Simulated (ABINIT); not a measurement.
## Run report: GaGe, phonon calculation (part 1 of 2)

The run: phonon calculation of GaGe (F-43m, 2 atoms in the cell). Method and program: Kohn-Sham DFT of a periodic cell, PBEsol, PseudoDojo NC SR PBEsol v0.4.1 standard, no spin polarisation (ABINIT 10.8.3).

The structure derives from a Materials Project entry.

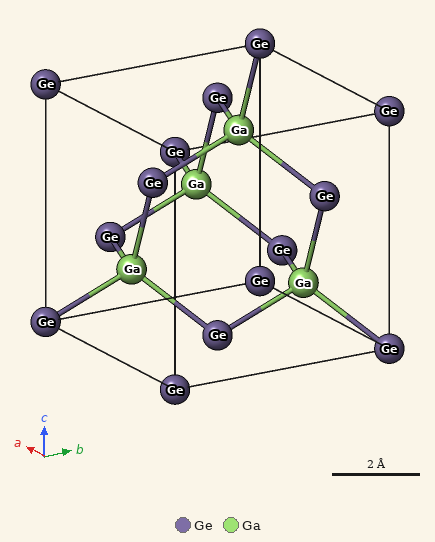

Fig. 1: The structure (ball-and-stick view of the cell 4 times as large as that of the calculation, set on its symmetry axes, seen at an oblique angle). An atom can appear more than once, as a periodic image. Near neighbours in the periodic cell (some may lie outside the picture): Ge has 4 Ga at 2.51 Å; Ga has 4 Ge at 2.51 Å.

### The input
```
# Datasets
ndtset 2

# Pseudopotentials
pp_dirpath "./"
pseudos "Ge.upf, Ga.upf"

# Structure
acell 3*1.0
rprim
     0.0000000000     5.4761315119     5.4761315119
     5.4761315119     0.0000000000     5.4761315119
     5.4761315119     5.4761315119     0.0000000000
ntypat 2
znucl 32 31
natom 2
typat 1 2
xred
            0.0            0.0            0.0
            1/4            1/4            1/4

# Plane-wave basis
ecut 36.0

# k points
ngkpt 4 4 4
nshiftk 4
shiftk
     0.5000000000     0.5000000000     0.5000000000
     0.5000000000     0.0000000000     0.0000000000
     0.0000000000     0.5000000000     0.0000000000
     0.0000000000     0.0000000000     0.5000000000

# Exchange and correlation
ixc -116133

# Bands and occupations
nband 22
occopt 3
tsmear 0.00183747

# SCF cycle
nstep 80

# Output
prteig 0
prtebands 0
prtwf 0
prtden 0
prtpot 0

# Dataset 1: ground state
kptopt1 1
tolvrs1 1.0e-15
prtwf1 1
tolwfr1 1.0e-14
nbdbuf1 4
nline1 6

# Dataset 2: response at q = 0 to atomic displacements
rfphon2 1
rfatpol2 1 2
rfdir2 1 1 1
getwfk2 1
kptopt2 2
nqpt2 1
qpt2 0.0 0.0 0.0
tolvrs2 1.0e-9
```

### File mrgddb.in
```
merged_DDB
GaGe
2
runo_DS1_DDB
runo_DS2_DDB
```

### File anaddb.abi
```
ddb_filepath "merged_DDB"
output_file "anaddb.abo"
outdata_prefix "ana"
asr 1
chneut 0
dipdip 0
dieflag 0
enunit 0
eivec 1
nph1l 1
qph1l 0.0 0.0 0.0 1.0
```

Machine: 4 threads of Arm Neoverse V2, 24 GiB of memory available, shared host.

Launched with:
```bash
mpirun --bind-to none -np 4 abinit run.abi > log 2>&1
mrgddb < mrgddb.in > mrgddb.log 2>&1
anaddb anaddb.abi > anaddb.log 2>&1
```

### Output
```
.Version 10.8.3 of ABINIT
 DATASET    1 : space group F-4 3 m (#216); Bravais cF (face-center cubic)
================================================================================
 Values of the parameters that define the memory need for DATASET  1.
     intxc =       0    ionmov =       0      iscf =       7    lmnmax =       6
     lnmax =       6     mgfft =      45  mpssoang =       3    mqgrid =    3001
     natom =       2  nloc_mem =       1    nspden =       1   nspinor =       1
    nsppol =       1      nsym =      24    n1xccc =    2501    ntypat =       2
    occopt =       3   xclevel =       2
       mpw =        3405          nfft =       91125          nkpt =          10
================================================================================
================================================================================

 DATASET    2 : space group F-4 3 m (#216); Bravais cF (face-center cubic)
================================================================================
 Values of the parameters that define the memory need for DATASET  2 (RF).
     intxc =       0      iscf =       7    lmnmax =       6     lnmax =       6
     mgfft =      45  mpssoang =       3    mqgrid =    3001     natom =       2
  nloc_mem =       1    nspden =       1   nspinor =       1    nsppol =       1
      nsym =      24    n1xccc =    2501    ntypat =       2    occopt =       3
   xclevel =       2
      nfft =       91125          nkpt =         128
================================================================================
================================================================================

--------------------------------------------------------------------------------
------------- Echo of variables that govern the present computation ------------
--------------------------------------------------------------------------------
 -outvars: echo values of preprocessed input variables --------
            acell      1.0000000000E+00  1.0000000000E+00  1.0000000000E+00 Bohr
              amu      7.26100000E+01  6.97230000E+01
             ecut      3.60000000E+01 Hartree
           getwfk1          0
           getwfk2          1
              ixc     -116133
           jdtset        1    2
                       outvar_i_n : Printing only first  50 k-points.
           kptopt1          1
           kptopt2          2
         kptrlatt        4   -4    4     -4    4    4     -4   -4    4
          kptrlen      4.38090521E+01
            natom           2
            nband1         22
            nband2         22
           nbdbuf1          4
           nbdbuf2          2
           ndtset           2
            ngfft          45      45      45
             nkpt1         10
             nkpt2        128
            nline1          6
            nline2          4
             nqpt1          0
             nqpt2          1
            nstep          80
             nsym          24
           ntypat           2
                       prtocc : prtvol=0, do not print more k-points.
           occopt           3
        optdriver1          0
        optdriver2          1
           prtden           0
        prtebands           0
           prteig           0
            prtwf1          1
            prtwf2          0
           rfphon1          0
           rfphon2          1
            rprim      0.0000000000E+00  5.4761315119E+00  5.4761315119E+00
                       5.4761315119E+00  0.0000000000E+00  5.4761315119E+00
                       5.4761315119E+00  5.4761315119E+00  0.0000000000E+00
           shiftk      5.00000000E-01  5.00000000E-01  5.00000000E-01
          spgroup         216
           tolvrs1     1.00000000E-15
           tolvrs2     1.00000000E-09
           tolwfr1     1.00000000E-14
           tolwfr2     0.00000000E+00
           tsmear      1.83747000E-03 Hartree
            typat      1  2
                       outvars : Printing only first  50 k-points.
           xangst      0.0000000000E+00  0.0000000000E+00  0.0000000000E+00
                       1.4489219990E+00  1.4489219990E+00  1.4489219990E+00
            xcart      0.0000000000E+00  0.0000000000E+00  0.0000000000E+00
                       2.7380657560E+00  2.7380657559E+00  2.7380657560E+00
             xred      0.0000000000E+00  0.0000000000E+00  0.0000000000E+00
                       2.5000000000E-01  2.5000000000E-01  2.5000000000E-01
            znucl       32.00000   31.00000

================================================================================

 chkinp: Checking input parameters for consistency, jdtset=   1.

 chkinp: Checking input parameters for consistency, jdtset=   2.

================================================================================
== DATASET  1 ==================================================================

--- !DatasetInfo
iteration_state: {dtset: 1, }
dimensions: {natom: 2, nkpt: 10, mband: 22, nsppol: 1, nspinor: 1, nspden: 1, mpw: 3405, }
cutoff_energies: {ecut:  36.0, pawecutdg:  -1.0, }
electrons: {nelect:   2.70000000E+01, charge:   0.00000000E+00, occopt:   3.00000000E+00, tsmear:   1.83747000E-03, }
meta: {optdriver: 0, ionmov: 0, optcell: 0, iscf: 7, paral_kgb: 0, }
...

 Real(R)+Recip(G) space primitive vectors, cartesian coordinates (Bohr,Bohr^-1):
 R(1)=  0.0000000  5.4761315  5.4761315  G(1)= -0.0913053  0.0913053  0.0913053
 R(2)=  5.4761315  0.0000000  5.4761315  G(2)=  0.0913053 -0.0913053  0.0913053
 R(3)=  5.4761315  5.4761315  0.0000000  G(3)=  0.0913053  0.0913053 -0.0913053
 Unit cell volume ucvol=  3.2843664E+02 bohr^3
 Angles (23,13,12)=  6.00000000E+01  6.00000000E+01  6.00000000E+01 degrees

 getcut: wavevector=  0.0000  0.0000  0.0000  ngfft=  45  45  45
         ecut(hartree)=     36.000   => boxcut(ratio)=   2.10352

--- Pseudopotential description ------------------------------------------------
- pspini: atom type   1  psp file is ./Ge.upf
  32.00000  14.00000  180301                  znucl, zion, pspdat
12 -116133 2 -1 1560                          pspcod,pspxc,lmax,lloc,mmax
     nproj     2     2     2

- pspini: atom type   2  psp file is ./Ga.upf
  31.00000  13.00000  180301                  znucl, zion, pspdat
12 -116133 2 -1 1902                          pspcod,pspxc,lmax,lloc,mmax
     nproj     2     2     2

   1.49518448E+03                                ecore*ucvol(ha*bohr**3)
--------------------------------------------------------------------------------

================================================================================

--- !BeginCycle
iteration_state: {dtset: 1, }
solver: {iscf: 7, nstep: 80, nline: 6, wfoptalg: 0, }
tolerances: {tolwfr: 1.00E-14, tolvrs: 1.00E-15, }
...

     iter   Etot(hartree)      deltaE(h)  residm     vres2
 ETOT  1  -165.47561152135    -1.655E+02 2.420E-01 8.920E+00
 ETOT  2  -165.53788824614    -6.228E-02 6.327E-06 8.866E-01
 ETOT  3  -165.53803224667    -1.440E-04 3.136E-06 2.888E-02
 ETOT  4  -165.53803684693    -4.600E-06 8.821E-08 2.049E-03
 ETOT  5  -165.53803714355    -2.966E-07 4.753E-09 3.519E-05
 ETOT  6  -165.53803714617    -2.616E-09 1.229E-10 2.802E-06
 ETOT  7  -165.53803714640    -2.284E-10 6.402E-12 1.847E-07
 ETOT  8  -165.53803714642    -2.814E-11 6.757E-13 3.581E-09
 ETOT  9  -165.53803714641     1.202E-11 1.405E-14 5.537E-11
 ETOT 10  -165.53803714642    -4.491E-12 9.301E-15 4.241E-12
 ETOT 11  -165.53803714642    -1.421E-12 9.764E-15 2.267E-13
 ETOT 12  -165.53803714642    -5.343E-12 9.836E-15 1.145E-15
 ETOT 13  -165.53803714642     1.961E-12 9.833E-15 5.970E-18

 At SCF step   13  max residual=  9.83E-15 < tolwfr=  1.00E-14 AND vres2   =  5.97E-18 < tolvrs=  1.00E-15 =>converged.

 Cartesian components of stress tensor (hartree/bohr^3)
  sigma(1 1)=  1.23021183E-04  sigma(3 2)=  0.00000000E+00
  sigma(2 2)=  1.23021183E-04  sigma(3 1)=  0.00000000E+00
  sigma(3 3)=  1.23021183E-04  sigma(2 1)=  0.00000000E+00

--- !ResultsGS
iteration_state: {dtset: 1, }
comment   : Summary of ground state results
lattice_vectors:
- [  0.0000000,   5.4761315,   5.4761315, ]
- [  5.4761315,   0.0000000,   5.4761315, ]
- [  5.4761315,   5.4761315,   0.0000000, ]
lattice_lengths: [   7.74442,    7.74442,    7.74442, ]
lattice_angles: [ 60.000,  60.000,  60.000, ] # degrees, (23, 13, 12)
lattice_volume:   3.2843664E+02
convergence: {deltae:  1.961E-12, res2:  5.970E-18, residm:  9.833E-15, diffor: null, }
etotal    :  -1.65538037E+02
entropy   :   0.00000000E+00
fermie    :   8.90475732E-02
cartesian_stress_tensor: # hartree/bohr^3
- [  1.23021183E-04,   0.00000000E+00,   0.00000000E+00, ]
- [  0.00000000E+00,   1.23021183E-04,   0.00000000E+00, ]
- [  0.00000000E+00,   0.00000000E+00,   1.23021183E-04, ]
pressure_GPa:  -3.6194E+00
xred      :
- [  0.0000E+00,   0.0000E+00,   0.0000E+00, Ge]
- [  2.5000E-01,   2.5000E-01,   2.5000E-01, Ga]
cartesian_forces: # hartree/bohr
- [  1.22926432E-29,   1.22926432E-29,  -3.68779295E-29, ]
- [ -1.22926432E-29,  -1.22926432E-29,   3.68779295E-29, ]
force_length_stats: {min:   4.07700850E-29, max:   4.07700850E-29, mean:   4.07700850E-29, }
...

 Integrated electronic density in atomic spheres:
 ------------------------------------------------
 Atom  Sphere_radius  Integrated_density
    1        2.00000         11.53483297
    2        2.00000         10.80779685
================================================================================

 ----iterations are completed or convergence reached----

 Mean square residual over all n,k,spin=   48.641E-16; max=  98.326E-16
 reduced coordinates (array xred) for    2 atoms
       0.000000000000      0.000000000000      0.000000000000
       0.250000000000      0.250000000000      0.250000000000
 rms dE/dt=  1.9040E-28; max dE/dt=  2.6926E-28; dE/dt below (all hartree)
    1       0.000000000000      0.000000000000     -0.000000000000
    2       0.000000000000      0.000000000000      0.000000000000

 cartesian coordinates (angstrom) at end:
    1      0.00000000000000     0.00000000000000     0.00000000000000
    2      1.44892199901967     1.44892199901967     1.44892199901967

 cartesian forces (hartree/bohr) at end:
    1      0.00000000000000     0.00000000000000    -0.00000000000000
    2     -0.00000000000000    -0.00000000000000     0.00000000000000
 frms,max,avg= 2.3538620E-29 3.6877929E-29   0.000E+00  0.000E+00  0.000E+00 h/b

 cartesian forces (eV/Angstrom) at end:
    1      0.00000000000000     0.00000000000000    -0.00000000000000
    2     -0.00000000000000    -0.00000000000000     0.00000000000000
 frms,max,avg= 1.2104045E-27 1.8963394E-27   0.000E+00  0.000E+00  0.000E+00 e/A
 length scales=  1.000000000000  1.000000000000  1.000000000000 bohr
              =  0.529177210544  0.529177210544  0.529177210544 angstroms
 Fermi (or HOMO) energy (hartree) =   0.08905   Average Vxc (hartree)=  -0.36085
 Eigenvalues (hartree) for nkpt=  10  k points:
 kpt#   1, nband= 22, wtk=  0.09375, kpt= -0.1250 -0.2500  0.0000 (reduced coord)
  -0.78812   -0.78804   -0.78803   -0.78737   -0.78732   -0.43419   -0.43321   -0.43317
  -0.43147   -0.43125   -0.27069    0.01521    0.10299    0.10513    0.22353    0.25328
   0.32170    0.32520    0.40588    0.46477    0.48540    0.53215
      occupation numbers for kpt#   1
   2.00000    2.00000    2.00000    2.00000    2.00000    2.00000    2.00000    2.00000
   2.00000    2.00000    2.00000    2.00000    0.00101    0.00032    0.00000    0.00000
   0.00000    0.00000    0.00000    0.00000    0.00000    0.00000
 prteigrs : prtvol=0 or 1, do not print more k-points.
```

The PBEsol phonon run behind this took 1.9 min on 4 MPI ranks of Arm Neoverse V2. The machine was shared, so the time is rough.
